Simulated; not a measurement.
# Si2GeH (doublet): geometry optimisation

Aim: relax a generated start of Si2GeH (doublet) and see which bonds hold.

Computed with an electronic-structure code, Gaussian basis. Level: UKS PBE0/def2-TZVP.

## 1. Where the work starts

4 atoms, charge 0, spin multiplicity 2.

Atoms are counted from 1 here; the program's logs count them from 0.

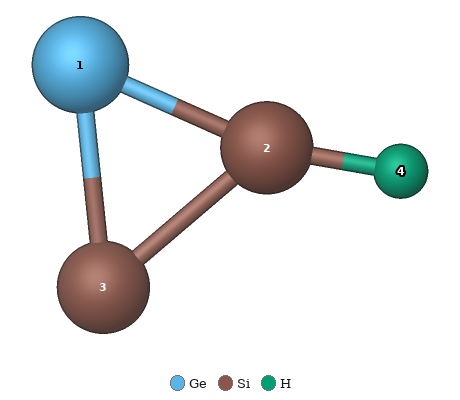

As it starts; germanium blue, silicon brown, hydrogen teal; atoms are numbered from 1 in the order of the file.

Coordinates:

```
Ge   -0.77094   -0.45979   -0.00122
Si    0.29509    1.49258    0.00754
Si    1.67495   -0.40843   -0.00491
H     0.66637    2.92741    0.01464
```

The start was built by rule and, where that kept it together, relaxed with GFN2-xTB. Sticks and bond lists go by distance. No spin-orbit coupling is included. 

## 2. Relaxation

in.yaml

```yaml
crystal:
  periodic: [false, false, false]
  atoms:
    - {symbol: Ge, position_ang: [-0.770941, -0.459793, -0.001218]}
    - {symbol: Si, position_ang: [0.295089, 1.492579, 0.007537]}
    - {symbol: Si, position_ang: [1.674949, -0.408434, -0.004911]}
    - {symbol: H, position_ang: [0.666371, 2.927411, 0.014639]}
basis:
  gaussian: {orbitals: def2-TZVP}
magnetization: {spin_polarized: true, initial_magnetization: 1}
hamiltonian: {xc: pbe0}
relax: {f_tol: 0.004, max_steps: 80}
```

The run is started by

```sh
dft run in.yaml --threads 1 --pin off --events-out ev --progress --plain --max-ram 2176MiB
```

What it wrote:

```text
Functional definition: PBE0
  name "PBE0"
  cite "Adamo & Barone, J. Chem. Phys. 110, 6158 (1999) doi:10.1063/1.478522"
  cite "Perdew, Burke & Ernzerhof, Phys. Rev. Lett. 77, 3865 (1996) doi:10.1103/PhysRevLett.77.3865"
  parent pbe
  parameter a = 0.25
  parameter kappa = 0.804
  parameter beta = 0.06672455060314922
  exchange = (1 - a)*pbe_x(kappa = kappa, mu = beta*pi^2/3) + a*exact_x
  correlation = pbe_c(beta = beta)
981 factors; their error is unknown
mean field evaluation 1: about -72272.3583 eV, gradient 1.5e1 eV
mean field evaluation 2: about -72270.8339 eV, gradient 2.1e1 eV
mean field evaluation 4: about -72273.6427 eV, gradient 1.4e0 eV
mean field evaluation 8: about -72273.6585 eV, gradient 1.2e-1 eV
mean field evaluation 16: about -72273.9969 eV, gradient 3.0e-3 eV
mean field evaluation 32: about -72273.6316 eV, gradient 3.4e0 eV
mean field -72273.99692807 eV, -2656.0203980319 hartree, gradient 1.4e-5 eV, S^2 0.759564; 4 other end points of the search recorded, 0 dependent functions left out
the calculation of the forces begins
reference -72273.99695163 eV, -2656.0203988978 hartree; 31, 30 occupied and 97, 98 virtual orbitals, 981 factors
relax step   1: F+E_penalty+E_count = -72273.99692807 eV  Δ(F+E_penalty+E_count) = +0.000e0 eV  max|allowed force component| = 5.737e-1 eV/Å  Δτ_max = 0.0000 Å  (79 SCF iters, accepted)
these checks for a lower state are left out or cut short: starts, cluster_reference, orbital_swaps, neighbouring_geometries, increment
981 factors; their error is unknown
mean field -72274.00339539 eV, -2656.0206357015 hartree, gradient 2.2e-5 eV, S^2 0.759484; 0 other end points of the search recorded, 0 dependent functions left out
the calculation of the forces begins
reference -72274.00341894 eV, -2656.0206365669 hartree; 31, 30 occupied and 97, 98 virtual orbitals, 981 factors
relax step   2: F+E_penalty+E_count = -72274.00339539 eV  Δ(F+E_penalty+E_count) = -6.467e-3 eV  max|allowed force component| = 1.307e-1 eV/Å  Δτ_max = 0.0148 Å  (54 SCF iters, accepted)
these checks for a lower state are left out or cut short: starts, cluster_reference, orbital_swaps, neighbouring_geometries, increment
981 factors; their error is unknown
mean field evaluation 64: about -72274.0038 eV, gradient 1.7e-5 eV
mean field -72274.00377187 eV, -2656.0206495368 hartree, gradient 2.1e-6 eV, S^2 0.759475; 0 other end points of the search recorded, 0 dependent functions left out
the calculation of the forces begins
reference -72274.00379541 eV, -2656.0206504021 hartree; 31, 30 occupied and 97, 98 virtual orbitals, 981 factors
relax step   3: F+E_penalty+E_count = -72274.00377187 eV  Δ(F+E_penalty+E_count) = -3.765e-4 eV  max|allowed force component| = 1.960e-3 eV/Å  Δτ_max = 0.0051 Å  (83 SCF iters, accepted)
981 factors; their error is unknown
mean field evaluation 96: about -72274.0038 eV, gradient 3.8e-5 eV
mean field -72274.00377187 eV, -2656.0206495368 hartree, gradient 2.1e-6 eV, S^2 0.759475; 4 other end points of the search recorded, 0 dependent functions left out
the calculation of the forces begins
reference -72274.00379541 eV, -2656.0206504021 hartree; 31, 30 occupied and 97, 98 virtual orbitals, 981 factors
Total energy: -72274.00379541 eV, -2656.0206504021 hartree
Atom 0 at    -0.767942    -0.458172    -0.001214 Å, force     0.000090     0.000611     0.000003 eV/Å
Atom 1 at     0.291756     1.478941     0.007469 Å, force    -0.001520    -0.000995    -0.000003 eV/Å
Atom 2 at     1.666808    -0.390192    -0.004800 Å, force     0.001193    -0.001576    -0.000010 eV/Å
Atom 3 at     0.674846     2.921186     0.014592 Å, force     0.000237     0.001960     0.000010 eV/Å
Dipole moment:    -0.117952     0.167525     0.001091 e Å
```

It took 59 s on 1 thread of AMD EPYC 7R43, shared host; peak memory 0.37 GiB.

Along the way:

```csv
step,energy from step 1 (eV),largest force component (eV/Å)
1,0.0000,0.5737
2,-0.0065,0.1307
3,-0.0068,0.0020
```

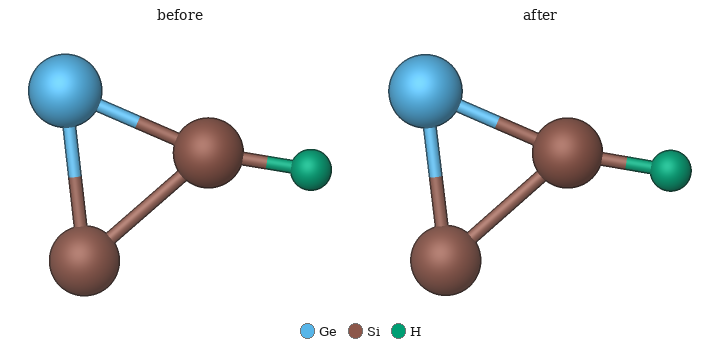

The geometry before (left) and after (right).

Distances of close pairs at the start and the end, largest changes first:

```csv
bond,before (Å),after (Å),change (Å)
Si2–Si3,2.349,2.320,-0.029
Ge1–Si2,2.224,2.208,-0.016
Ge1–Si3,2.446,2.436,-0.011
Si2–H4,1.482,1.492,+0.010
```

Mulliken charges at the end point, from the report:

```csv
atom,value (e)
Ge1,0.00
Si2,0.02
Si3,-0.05
H4,0.02
```

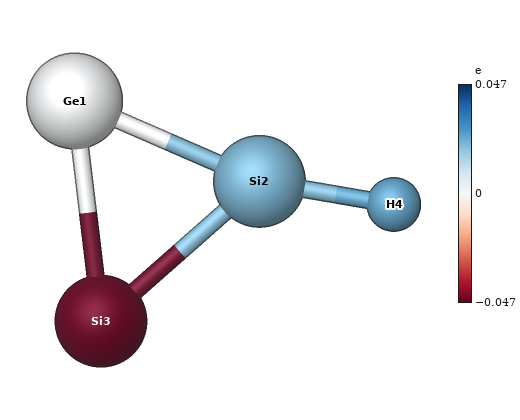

Mulliken charges at the end point, from the report, as colours on the atoms.

At the end: Bond lengths: Ge1–Si2 2.208 Å, Ge1–Si3 2.436 Å, Si2–Si3 2.320 Å, Si2–H4 1.492 Å. Angles: Si2–Ge1–Si3 59.7°, Ge1–Si2–Si3 65.0°, Ge1–Si2–H4 166.2°, Si3–Si2–H4 128.8°, Ge1–Si3–Si2 55.3°.

## 3. Outcome

| quantity | value |
| --- | --- |
| steps | 3 |
| energy gained | 0.007 eV |
| shift from the start (rms) | 0.013 Å |
| total energy | -72274.0038 eV |
| dipole moment | 0.98 D |
| ⟨S²⟩ | 0.759 |

**Reading.** The bonds of the start are those of the end. Si2–Si3 went from 2.349 to 2.320 Å. No vibrations were run, so this is a stationary point, not a proven minimum, and this spin need not be the ground state's.
